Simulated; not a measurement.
Run report: CH4AlClO2, single-point calculation

CH4AlClO2, computed with RKS PBE0-D4/def2-TZVPP.

The geometry is the product side of a reaction. The reaction was set up to form O2–H5 and Al1–C4 and to break Al1–O2 and C4–H5 (atoms counted from 1 in the order of the input); sticks are drawn by distance alone. The geometry comes from this level: PBE0-D4/def2-TZVP.

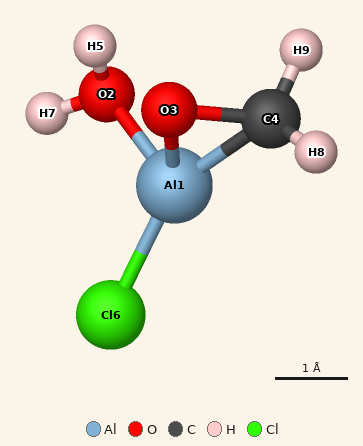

*The structure as given in the input (ball-and-stick view, seen at a tilt; atoms are numbered from 1 in the order of the input). Sticks mark near contacts.*

Key numbers

- outcome: converged
- total energy: −24308.1547 eV
- mean-field energy: −24307.9976 eV
- dispersion energy: −0.1570 eV
- SCF solution under orbital rotations: stable
- HOMO: −6.07 eV
- LUMO: −0.73 eV
- hardware: 4 threads of Intel Xeon @ 2.50GHz, 180 GiB of memory available, shared host
- wall time: 5.5 s (CPU time 19 s)
- peak memory: 0.58 GiB

The input
```yaml
crystal:
  periodic: [false, false, false]
  atoms:
    - {symbol: Al, position_ang: [-0.384435, -0.591450, 0.269399]}
    - {symbol: O, position_ang: [-0.566535, 1.209772, 0.971869]}
    - {symbol: O, position_ang: [1.257495, -0.321849, -0.206658]}
    - {symbol: C, position_ang: [0.410386, -0.477702, -1.425876]}
    - {symbol: H, position_ang: [0.350478, 1.497796, 0.812131]}
    - {symbol: Cl, position_ang: [-1.391714, -1.703338, 1.740060]}
    - {symbol: H, position_ang: [-0.787438, 1.327456, 1.903208]}
    - {symbol: H, position_ang: [0.693780, -1.355243, -2.008803]}
    - {symbol: H, position_ang: [0.417884, 0.414559, -2.055229]}
basis:
  gaussian: {orbitals: def2-TZVPP}
hamiltonian: {xc: pbe0, dispersion: d4}
output: {orbitals: {seedname: orbitals}}
```

Launched with:
```bash
dft run in.yaml --threads 4 --pin off --events-out ev --progress --plain --max-ram 9574MiB
```

Output
```
Functional definition: PBE0
  name "PBE0"
  cite "Adamo & Barone, J. Chem. Phys. 110, 6158 (1999) doi:10.1063/1.478522"
  cite "Perdew, Burke & Ernzerhof, Phys. Rev. Lett. 77, 3865 (1996) doi:10.1103/PhysRevLett.77.3865"
  parent pbe
  parameter a = 0.25
  parameter kappa = 0.804
  parameter beta = 0.06672455060314922
  exchange = (1 - a)*pbe_x(kappa = kappa, mu = beta*pi^2/3) + a*exact_x
  correlation = pbe_c(beta = beta)
1343 factors; their error is unknown
mean field evaluation 1: about -24297.7658 eV, gradient 7.3e1 eV
mean field evaluation 2: about -24263.9767 eV, gradient 1.4e2 eV
mean field evaluation 4: about -24307.7877 eV, gradient 1.0e1 eV
mean field evaluation 8: about -24307.9494 eV, gradient 5.9e-2 eV
mean field evaluation 16: about -24307.9976 eV, gradient 5.5e-5 eV
mean field -24307.99760617 eV, -893.3024354743 hartree, gradient 5.5e-5 eV, S^2 0.000000; 0 other end points of the search recorded, 0 dependent functions left out
reference -24307.99763822 eV, -893.3024366520 hartree; 28, 28 occupied and 205, 205 virtual orbitals, 1343 factors
Total energy: -24308.15465957 eV, -893.3082070800 hartree
```

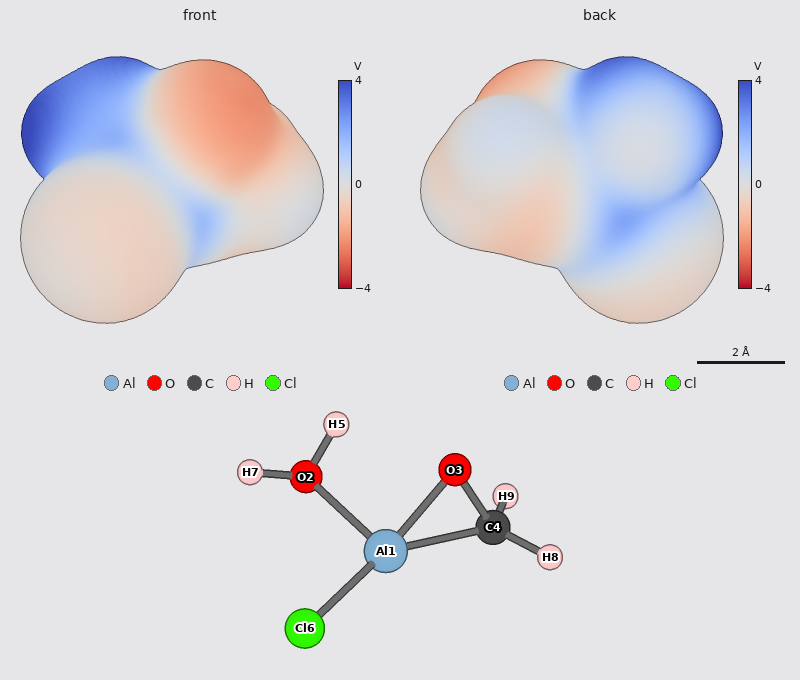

*The molecular electrostatic potential painted on the density surface at 0.002 e/bohr³, seen at a tilt and from behind; the colour scale runs from red (negative) to blue (positive). The bare structure is drawn below in the same view.*

A positive charge is drawn to the negative regions and a negative charge to the positive ones.

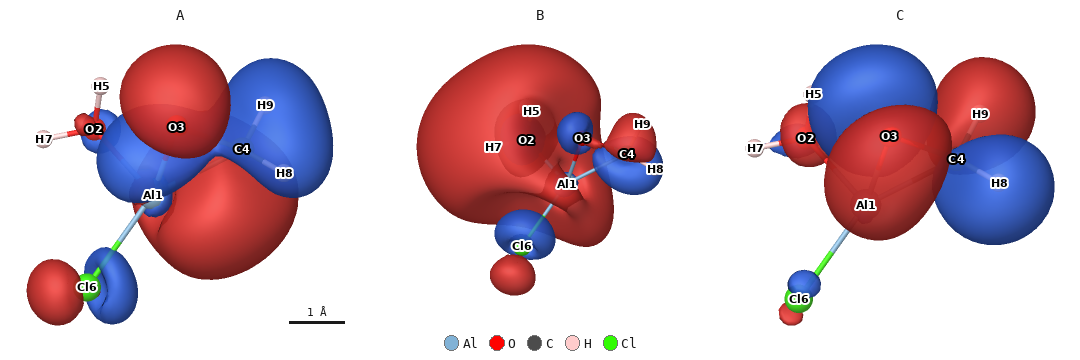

*Three frontier orbitals at ±0.06 Å⁻³ᐟ² (blue and red are the two phases).*

C is the HOMO−1 (−7.26 eV). A is the HOMO (−6.07 eV). Its weight (Hirshfeld) is mainly on C4 (35 %), O3 (30 %) and Al1 (20 %). B is the LUMO (−0.73 eV). It lies mainly on H7 (25 %), Al1 (25 %), O2 (15 %), H5 (15 %) and Cl6 (10 %). The HOMO–LUMO gap is 5.34 eV between the orbital energies.

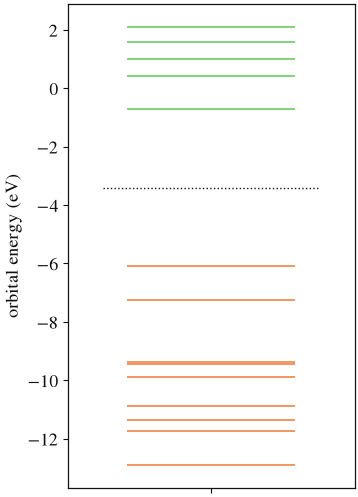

*Orbital energies near the frontier; the dotted line parts filled from empty levels, and levels within 0.02 eV of each other stand side by side.*

Highest filled −6.07 eV, lowest empty −0.73 eV, 5.34 eV apart.
